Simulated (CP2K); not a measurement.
# CH2F2 (difluoromethane): wB97X/aug-cc-pVDZ

Aim: the energy change on altering one bond length of CH2F2 (difluoromethane) at wB97X/aug-cc-pVDZ, from 2 runs. 

Program for the calculation: CP2K 2026.2.

2 further runs of the same task are left out: 1 that didn't finish, 1 set aside as unsound or not needed.

**Measured values to compare with.**

NIST CCCBDB quotes, for the gas: dipole moment 1.97 D.

The runs below are set against these values where they give the same quantity.

### 1 Starting point

The species is CH2F2 (5 atoms), meant as a singlet with charge 0. As SMILES, `FCF`. Geometry: relaxed at PBE0-D4/def2-TZVP.

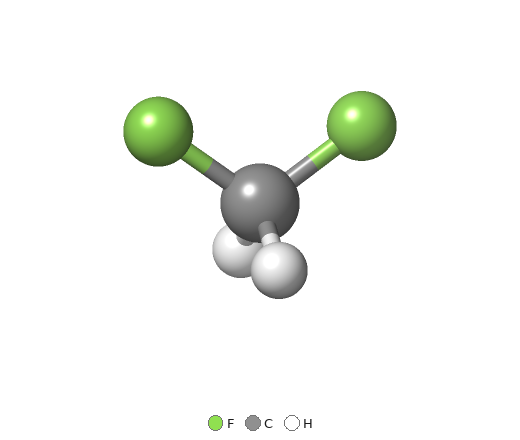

Viewed from a chosen angle; fluorine green, carbon grey, hydrogen white.

### 2 The energy at wB97X/aug-cc-pVDZ

File molecule.inp:

```
&FORCE_EVAL
   METHOD QS
   &DFT
      BASIS_SET_FILE_NAME ./aug_cc_pvdz.basis
      POTENTIAL_FILE_NAME POTENTIAL
      &QS
         METHOD GAPW
         EPS_DEFAULT 1.0E-10
      &END QS
      &MGRID
         CUTOFF 280
         REL_CUTOFF 50
         NGRIDS 4
      &END MGRID
      &POISSON
         PERIODIC NONE
         POISSON_SOLVER WAVELET
      &END POISSON
      &SCF
         SCF_GUESS ATOMIC
         EPS_SCF 1.0E-07
         MAX_SCF 100
         ADDED_MOS 3
         &DIAGONALIZATION
            ALGORITHM STANDARD
         &END DIAGONALIZATION
         &MIXING
            METHOD DIRECT_P_MIXING
            ALPHA 0.4
         &END MIXING
      &END SCF
      &XC
         &XC_FUNCTIONAL
            &HYB_GGA_XC_WB97X
            &END HYB_GGA_XC_WB97X
         &END XC_FUNCTIONAL
         &HF
            FRACTION 1.0
            &SCREENING
               EPS_SCHWARZ 1.0E-10
            &END SCREENING
            &INTERACTION_POTENTIAL
               POTENTIAL_TYPE MIX_CL
               SCALE_COULOMB 0.157706
               SCALE_LONGRANGE 0.842294
               OMEGA 0.3
            &END INTERACTION_POTENTIAL
            &MEMORY
               MAX_MEMORY 1050
            &END MEMORY
         &END HF
      &END XC
      &PRINT
         &MOMENTS
            PERIODIC F
            REFERENCE COM
            MAX_MOMENT 1
         &END MOMENTS
         &MO ON
            ENERGIES T
            OCCUPATION_NUMBERS T
            NDIGITS 6
            &EACH
               QS_SCF 0
            &END EACH
            ADD_LAST NUMERIC
         &END MO
         &LOWDIN ON
         &END LOWDIN
         &HIRSHFELD OFF
         &END HIRSHFELD
      &END PRINT
   &END DFT
   &SUBSYS
      &CELL
         ABC 13.8 13.8 13.8
         PERIODIC NONE
      &END CELL
      &COORD
         F      5.818100     7.125550     7.597250
         C      6.901500     6.917450     6.816650
         F      7.981900     6.755150     7.612150
         H      6.748700     6.001450     6.239450
         H      7.056700     7.798550     6.187850
      &END COORD
      &KIND F
         BASIS_SET aug-cc-pVDZ
         POTENTIAL ALL
         LEBEDEV_GRID 194
         RADIAL_GRID 100
      &END KIND
      &KIND C
         BASIS_SET aug-cc-pVDZ
         POTENTIAL ALL
         LEBEDEV_GRID 194
         RADIAL_GRID 100
      &END KIND
      &KIND H
         BASIS_SET aug-cc-pVDZ
         POTENTIAL ALL
         LEBEDEV_GRID 194
         RADIAL_GRID 100
      &END KIND
   &END SUBSYS
&END FORCE_EVAL

&GLOBAL
   PROJECT_NAME molecule
   RUN_TYPE ENERGY
   PRINT_LEVEL MEDIUM
&END GLOBAL
```

Command:

```bash
$ OMP_NUM_THREADS=1 cp2k.psmp -i molecule.inp -o molecule.out
```

The program printed:

```text
CP2K| version string:                                       CP2K version 2026.2
[...]
 GLOBAL| Method name                                                        CP2K
[...]
 GLOBAL| Run type                                                         ENERGY
[...]
 DFT| Spin restricted Kohn-Sham (RKS) calculation                            RKS
 DFT| Multiplicity                                                             1
[...]
 DFT| Charge                                                                   0
[...]
 FUNCTIONAL| HYB_GGA_XC_WB97X:
[...]
 QS| Method:                                                                GAPW
[...]
 QS| Density cutoff [a.u.]:                                                140.0
[...]
 QS| Relative density cutoff [a.u.]:                                        25.0
[...]
                             - Atoms:                                          5
[...]
                             - Spherical basis functions:                     87
[...]
 Number of electrons:                                                         26
[...]
     1 P_Mix/Diag. 0.40E+00    7.6     0.82825574      -239.3868810678 -2.39E+02
[...]
    15 DIIS/Diag.  0.11E-06    3.5     0.00000006      -238.9626267780 -7.39E-13
  *** SCF run converged in    15 steps ***
[...]
  Overlap energy of the core charge distribution:               0.00000162747443
  Self energy of the core charge distribution:               -241.06047390638633
  Core Hamiltonian energy:                                    -15.77139070256569
  Hartree energy:                                              52.44671232855359
  Exchange-correlation energy:                                 -5.75731662517027
  Hartree-Fock Exchange energy:                                -7.60706618544161
[...]
                     Mulliken Population Analysis
 #  Atom  Element  Kind  Atomic population                           Net charge
       1     F        1          9.354876                             -0.354876
       2     C        2          4.811329                              1.188671
       3     F        1          9.354978                             -0.354978
       4     H        3          1.239531                             -0.239531
       5     H        3          1.239286                             -0.239286
 # Total charge                             26.000000                  0.000000
[...]
  Dipole moment [Debye]
    X=  0.3641908E-02 Y= -0.5693852E-01 Z= -0.1954253E+01  Total=      1.9550855
 ENERGY| Total FORCE_EVAL ( QS ) energy [hartree]           -238.962626777990181
[...]
```

Wall time 60 s (1 thread of Arm Neoverse V1, shared host); peak memory 1.2 GiB.

### 3 The distorted shape

File mol.inp:

```
&GLOBAL
   PROJECT_NAME mol
   RUN_TYPE ENERGY
   PRINT_LEVEL MEDIUM
&END GLOBAL
&FORCE_EVAL
   METHOD QUICKSTEP
   &DFT
      BASIS_SET_FILE_NAME ./aug_cc_pvdz.basis
      POTENTIAL_FILE_NAME POTENTIAL
      &QS
         METHOD GAPW
         EPS_DEFAULT 1.0E-10
      &END QS
      &MGRID
         CUTOFF 280
         REL_CUTOFF 50
         NGRIDS 4
      &END MGRID
      &POISSON
         PERIODIC NONE
         POISSON_SOLVER WAVELET
      &END POISSON
      &SCF
         SCF_GUESS ATOMIC
         EPS_SCF 1.0E-07
         MAX_SCF 100
         ADDED_MOS 10
         &DIAGONALIZATION
            ALGORITHM STANDARD
         &END DIAGONALIZATION
         &MIXING
            METHOD DIRECT_P_MIXING
            ALPHA 0.4
         &END MIXING
      &END SCF
      &XC
         &XC_FUNCTIONAL
            &HYB_GGA_XC_WB97X
            &END HYB_GGA_XC_WB97X
         &END XC_FUNCTIONAL
         &HF
            FRACTION 1.0
            &SCREENING
               EPS_SCHWARZ 1.0E-10
            &END SCREENING
            &INTERACTION_POTENTIAL
               POTENTIAL_TYPE MIX_CL
               SCALE_COULOMB 0.157706
               SCALE_LONGRANGE 0.842294
               OMEGA 0.3
            &END INTERACTION_POTENTIAL
            &MEMORY
               MAX_MEMORY 1050
            &END MEMORY
         &END HF
      &END XC
      &PRINT
         &MOMENTS
            PERIODIC F
            REFERENCE COM
            MAX_MOMENT 1
         &END MOMENTS
         &MO ON
            ENERGIES T
            OCCUPATION_NUMBERS T
            NDIGITS 6
            &EACH
               QS_SCF 0
            &END EACH
            ADD_LAST NUMERIC
         &END MO
         &LOWDIN ON
         &END LOWDIN
         &HIRSHFELD OFF
         &END HIRSHFELD
      &END PRINT
   &END DFT
   &SUBSYS
      &CELL
         ABC 14.5 14.5 14.5
         PERIODIC NONE
      &END CELL
      &COORD
         F     -1.259544    -0.866143     1.452876
         C     -0.176144    -1.074243     0.672276
         F      0.904256    -1.236543     1.467776
         H     -0.328944    -1.990243     0.095076
         H      0.165300     0.864200    -0.711100
      &END COORD
      &TOPOLOGY
         &CENTER_COORDINATES
         &END CENTER_COORDINATES
      &END TOPOLOGY
      &KIND F
         BASIS_SET aug-cc-pVDZ
         POTENTIAL ALL
         LEBEDEV_GRID 194
         RADIAL_GRID 100
      &END KIND
      &KIND C
         BASIS_SET aug-cc-pVDZ
         POTENTIAL ALL
         LEBEDEV_GRID 194
         RADIAL_GRID 100
      &END KIND
      &KIND H
         BASIS_SET aug-cc-pVDZ
         POTENTIAL ALL
         LEBEDEV_GRID 194
         RADIAL_GRID 100
      &END KIND
   &END SUBSYS
&END FORCE_EVAL
```

Command:

```bash
$ OMP_NUM_THREADS=1 cp2k.psmp -i mol.inp -o mol.out
```

The program printed:

```text
CP2K| version string:                                       CP2K version 2026.2
[...]
 GLOBAL| Method name                                                        CP2K
[...]
 GLOBAL| Run type                                                         ENERGY
[...]
 DFT| Spin restricted Kohn-Sham (RKS) calculation                            RKS
 DFT| Multiplicity                                                             1
[...]
 DFT| Charge                                                                   0
[...]
 FUNCTIONAL| HYB_GGA_XC_WB97X:
[...]
 QS| Method:                                                                GAPW
[...]
 QS| Density cutoff [a.u.]:                                                140.0
[...]
 QS| Relative density cutoff [a.u.]:                                        25.0
[...]
                             - Atoms:                                          5
[...]
                             - Spherical basis functions:                     87
[...]
 Number of electrons:                                                         26
[...]
     1 P_Mix/Diag. 0.40E+00    8.0     0.75232044      -239.0309504863 -2.39E+02
[...]
    18 DIIS/Diag.  0.41E-07    3.8     0.00000003      -238.7770670751  5.68E-14
  *** SCF run converged in    18 steps ***
[...]
  Overlap energy of the core charge distribution:               0.00000082653952
  Self energy of the core charge distribution:               -241.06047390638633
  Core Hamiltonian energy:                                    -16.30135036841392
  Hartree energy:                                              52.96657140134695
  Exchange-correlation energy:                                 -5.58822162872546
  Hartree-Fock Exchange energy:                                -7.52051842180193
[...]
                     Mulliken Population Analysis
 #  Atom  Element  Kind  Atomic population                           Net charge
       1     F        1          9.290714                             -0.290714
       2     C        2          5.215178                              0.784822
       3     F        1          9.290760                             -0.290760
       4     H        3          1.187761                             -0.187761
       5     H        3          1.015587                             -0.015587
 # Total charge                             26.000000                  0.000000
[...]
  Dipole moment [Debye]
    X= -0.2289524E+00 Y= -0.1362694E+01 Z= -0.6589615E+00  Total=      1.5308774
 ENERGY| Total FORCE_EVAL ( QS ) energy [hartree]           -238.777067075125046
[...]
```

Run time: 76 s. Hardware: 1 thread of Arm Neoverse V1, shared host; peak memory 1.3 GiB.

### 4 What came out

Level: wB97X/aug-cc-pVDZ.

```
                                                         quantity          value
                                        first shape: total energy  -238.96263 Eh
                                       first shape: dipole moment         1.96 D
                                         first shape: HOMO energy      -12.48 eV
                                         first shape: LUMO energy        1.18 eV
                                       first shape: HOMO–LUMO gap       13.66 eV
                                    distorted shape: total energy  -238.77707 Eh
                                   distorted shape: dipole moment         1.53 D
                                     distorted shape: HOMO energy       -9.79 eV
                                     distorted shape: LUMO energy       -1.71 eV
                                   distorted shape: HOMO–LUMO gap        8.08 eV
energy change with the C2–H5 bond stretched from 1.094 to 2.406 Å       5.049 eV
```

With the C2–H5 bond stretched from 1.094 to 2.406 Å the energy rises by 5.05 eV (487 kJ/mol). The first shape isn't relaxed at this level, so the change isn't measured from a minimum. A restricted reference can't describe the breaking bond well at this length. The measured dipole moment is 1.97 D (NIST CCCBDB); the computed value is 0.01 D (0.8 %) too low.
